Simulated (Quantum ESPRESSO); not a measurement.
# Near-edge structure at the O K edge of LaGaO3 (Pm-3m), part 4 of 4

What does one-electron theory with a core hole give for the O K edge of LaGaO3 (Pm-3m)?

Quantum ESPRESSO 7.5; X-ray absorption near-edge structure, plane-wave PAW LDA, one-electron final states by a Lanczos continued fraction.

So far. Step 8 (Spectrum with FCH, O atom 3): The hole costs E(hole) − E(ground) = 520.53 eV, and the lowest empty level of the hole cell lies at 13.76 eV, which puts the zero at 534.28 eV. One term is added: -8.83 eV, since the hole is spin-paired here and a spin-polarised one costs that much less in the free atom (computed apart). The photon energy is then 525.45 eV.

## 14. Cell with FCH, O atom 3

Level of this step: plane-wave PAW DFT, LDA, scalar-relativistic, self-consistent field (Quantum ESPRESSO).

A smaller cell brings the holes closer; here they are 3.9 Å apart.

Changed against the first core-hole run: supercell atoms from 10 to 5.

Contents of scf.in:

```
&control
   calculation='scf', prefix='x', pseudo_dir='../pp', outdir='tmp', tprnfor=.true.
/
&system
   ibrav=0, nat=5, ntyp=4, nbnd=25
   ecutwfc=75, ecutrho=560
   occupations='fixed'
   tot_charge=1
/
&electrons
   conv_thr=5.0e-08, electron_maxstep=120
   mixing_beta=0.5
/
ATOMIC_SPECIES
La 1.0 La.lda-spfn-kjpaw.UPF
Ga 1.0 Ga.lda-dnl-kjpaw.UPF
O0 1.0 O.lda-n-kjpaw-1sch.UPF
O 1.0 O.lda-n-kjpaw.UPF
CELL_PARAMETERS angstrom
  3.91345600 0.00000000 0.00000000
  0.00000000 3.91345600 0.00000000
  0.00000000 0.00000000 3.91345600
ATOMIC_POSITIONS crystal
La   0.50000000 0.50000000 0.50000000
Ga   0.00000000 0.00000000 0.00000000
O0   0.50000000 0.00000000 0.00000000
O    0.00000000 0.00000000 0.50000000
O    0.00000000 0.50000000 0.00000000
K_POINTS automatic
5 5 5 0 0 0
```

Launch:

```bash
$ OMP_NUM_THREADS=1 mpirun --oversubscribe --bind-to none -np 4 pw.x -nk 4 -in scf.in > scf.out
```

What it wrote:

```text
     [... banner and references ...]
[banner, memory and clock lines left out]
using ibrav=0 with symmetry is DISCOURAGED, use correct ibrav instead

     G-vector sticks info

     bravais-lattice index     =            0
     lattice parameter (alat)  =       7.3954  a.u.
     unit-cell volume          =     404.4622 (a.u.)^3
     number of atoms/cell      =            5
     number of atomic types    =            4
     number of electrons       =        42.00
[...]
Forces acting on atoms (cartesian axes, Ry/au):

     atom    1 type  1   force =     0.00000000    0.00000000    0.00000000
     atom    2 type  2   force =     0.00000000    0.00000000    0.00000000
     atom    3 type  3   force =     0.00000000    0.00000000    0.00000000
     atom    4 type  4   force =     0.00000000    0.00000000    0.00000000
     atom    5 type  4   force =     0.00000000    0.00000000    0.00000000

     Total force =     0.000000     Total SCF correction =     0.000000

     XML data file, charge density, pseudopotentials, collected wavefunctions
[key lines of the parts left out:]
!    total energy              =    -851.97659162 Ry
convergence has been achieved in  16 iterations
```

The job ended after 36 s (4 MPI ranks of Arm Neoverse V1, shared host; peak memory 0.33 GiB; 2.4 min of CPU time).

## 15. Spectrum with FCH, O atom 3

Changed against the first core-hole run: supercell atoms from 10 to 5.

Contents of xspectra.in:

```
&input_xspectra
   calculation='xanes_dipole', edge='K'
   prefix='x', outdir='tmp', xiabs=3, xe0=12.4593
   xonly_plot=.false., x_save_file='xanes.sav'
   xniter=3000, xcheck_conv=20, xerror=0.005
   xcoordcrys=.false., xepsilon(1)=1, xepsilon(2)=0, xepsilon(3)=0
/
&plot
   xnepoint=413, xemin=-10, xemax=45, terminator=.true., cut_occ_states=.true.
   xgamma=0.4
/
&pseudos
   filecore='../O.wfc'
/
&cut_occ
   cut_desmooth=0.1, cut_stepl=0.05, cut_stepu=0.05, cut_ierror=1e-5
/
6 6 6 0 0 0
```

Launch:

```bash
$ OMP_NUM_THREADS=1 mpirun --oversubscribe --bind-to none -np 4 xspectra.x -nk 4 -in xspectra.in > xspectra.out
```

What it wrote:

```text
     [... banner and references ...]
Reading input_file

     calculation: xanes_dipole

     xepsilon  [cartesian coordinates]:   1.000000   0.000000   0.000000

     xonly_plot: FALSE
        => complete calculation: Lanczos + spectrum plot

     filecore (core-wavefunction file): ../O.wfc

     main plot parameters:
        cut_occ_states: TRUE
        gamma_mode:  constant
        -> using xgamma [eV]:  0.40
        xemin [eV]: -10.00
        xemax [eV]:  45.00
        xnepoint:  413
        xe0 [eV]:  12.459300 (energy zero read in input file)

[...]
Results of STEP 1 successfully written in x_save_file
     x_save_file name:
     ->  xanes.sav
     x_save_file version:  2

     ... End STEP 1 ...

     ... Begin STEP 2 ...

     The spectrum is calculated using the following parameters:
        xe0 [eV]:   12.4593
        the occupied states are elimintate from the spectrum
        xemin [eV]: -10.00
        xemax [eV]:  45.00
        xnepoint:  413
        constant broadening parameter [eV]:    0.400
        Core level energy [eV]:  -543.1
         (from electron binding energy of neutral atoms in X-ray data booklet)

     Cross-section successfully written in xanes.dat

     ... End STEP 2 ...

                                END JOB XSpectra
```

Elapsed: 1.8 min, on 4 MPI ranks; peak memory 0.29 GiB; 7 min of CPU time.

These settings depart from the first run's and aren't meant as converged.

The scaled spectrum changes by 17 % r.m.s. The highest intensity below 16 eV goes from 3.5 eV (2.50) to 3.8 eV (2.33).

```tsv
E (eV)	first run	this run
-2.0	0.05	0.05
-0.5	0.11	0.09
1.0	0.61	0.45
2.5	1.52	1.23
4.0	1.75	2.21
5.5	0.80	0.74
7.0	0.74	0.72
8.5	1.76	1.89
10.0	1.36	1.74
11.5	1.29	0.99
13.0	1.07	0.98
14.5	0.45	0.45
16.0	0.33	0.33
17.5	0.58	0.62
19.0	0.81	0.77
20.5	0.54	0.53
22.0	0.47	0.46
23.5	0.41	0.39
25.0	0.55	0.69
26.5	0.52	0.46
28.0	0.76	0.70
29.5	1.09	1.08
31.0	0.95	1.13
```

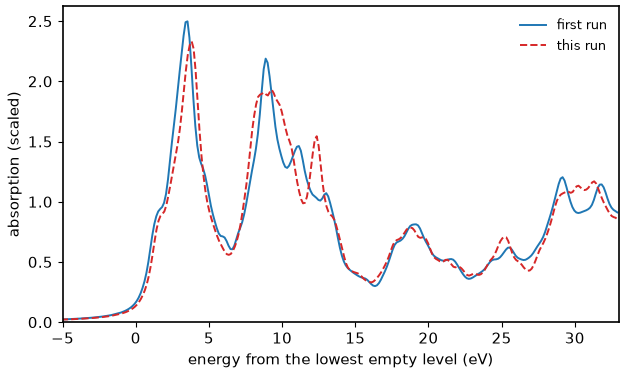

This run beside the first core-hole run.

## 16. What the core hole does

Both curves are counted from their own zero, so only the shift of weight within the empty states shows.

```tsv
E (eV)	no hole	FCH
-2.0	0.05	0.05
-1.0	0.07	0.08
0.0	0.17	0.16
1.0	0.61	0.61
2.0	0.73	1.03
3.0	1.56	2.08
4.0	2.14	1.75
5.0	1.19	1.05
6.0	0.63	0.71
7.0	0.74	0.74
8.0	1.09	1.29
9.0	1.65	2.16
10.0	1.68	1.36
11.0	1.60	1.45
12.0	1.66	1.08
13.0	1.19	1.07
14.0	0.65	0.59
15.0	0.44	0.40
16.0	0.35	0.33
17.0	0.52	0.42
18.0	0.65	0.67
19.0	0.81	0.81
20.0	0.60	0.63
21.0	0.40	0.51
22.0	0.44	0.47
23.0	0.34	0.37
24.0	0.43	0.47
25.0	0.59	0.55
26.0	0.39	0.55
27.0	0.42	0.55
28.0	0.52	0.76
29.0	0.80	1.18
30.0	0.76	0.92
31.0	0.87	0.95
32.0	1.10	1.11
```

With each curve scaled to its own mean, the area from −2 to 6 eV with the hole is 7.3 against 6.7, and the centre of weight from −1 to 20 eV moves by -0.5 eV (first and strongest maxima below 20 eV: 4.1 eV (2.19), 9.6 eV (1.77) and 12.0 eV (1.67) without the hole, 3.5 eV (2.50), 8.9 eV (2.19) and 11.1 eV (1.46) with it); the shape changes all the same, by 25 % r.m.s.

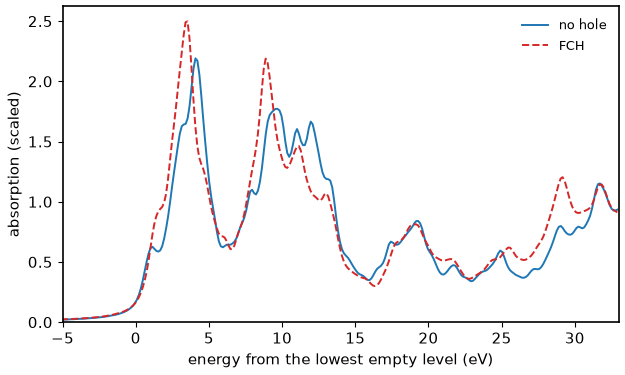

The O K edge with and without the core hole, each from its own zero; the highest intensity below 16 eV lies at 3.5 eV with the hole.

## 17. What came out

```json
{
 "absorber and edge": "O K, atom 3 of the ground-state input (counted from 1)",
 "surroundings": "2 Ga at 1.96 Å (linear, site symmetry 4/mmm)",
 "highest intensity below 16 eV": "3.5 eV above the zero, height 2.50",
 "photon energy of the zero, with the added terms": "525.5 eV (raw 534.3 eV; LDA puts this hole about 4 eV below PBE, itself good to a few eV)"
}
```

The O K edge of atom 3, with 2 Ga at 1.96 Å (linear, site symmetry 4/mmm), has its highest intensity of the first 16 eV at 3.5 eV above the zero, near 529 eV in photon energy (LDA puts this hole about 4 eV below PBE, itself good to a few eV), 2.5 times the mean level of the first 20 eV (Lorentzian half width 0.4 eV). With each curve scaled to its own mean, the area from −2 to 6 eV with the hole is 7.3 against 6.7, and the centre of weight from −1 to 20 eV moves by -0.5 eV (first and strongest maxima below 20 eV: 4.1 eV (2.19), 9.6 eV (1.77) and 12.0 eV (1.67) without the hole, 3.5 eV (2.50), 8.9 eV (2.19) and 11.1 eV (1.46) with it); the shape changes all the same, by 25 % r.m.s. Changing the core hole to XCH alters the shape by 27 % r.m.s., so the choice matters here. A cell with holes 3.9 Å apart changes the curve by 17 % r.m.s. (16 % after the best shift). The holes are only 5.5 Å apart, so the shape is probably not converged with cell size; no larger cell was run here. The structure is a computed Materials Project entry and may be a hypothetical form.

[Banner, clock and machine lines of the logs are left out without a mark of their own.]

[Logs are printed without paths, hosts, clocks, repeated set-up lines and the standing remarks that a program may print on its own settings, such as how far it seeks lower states.]

[Hosts, paths, dates, database ids (printed as entryN), source tags and the programs' standing remarks are cut or masked in the printed files.]

[Lists of maxima count a maximum above −3 eV only where it reaches 4 % of the highest in the window and stands out from its surroundings by 2 % of it (1.5 % where it reaches 55 %); shoulders and weaker maxima are passed over, and of the rest the first, up to two pre-edge ones and the few strongest are named.]
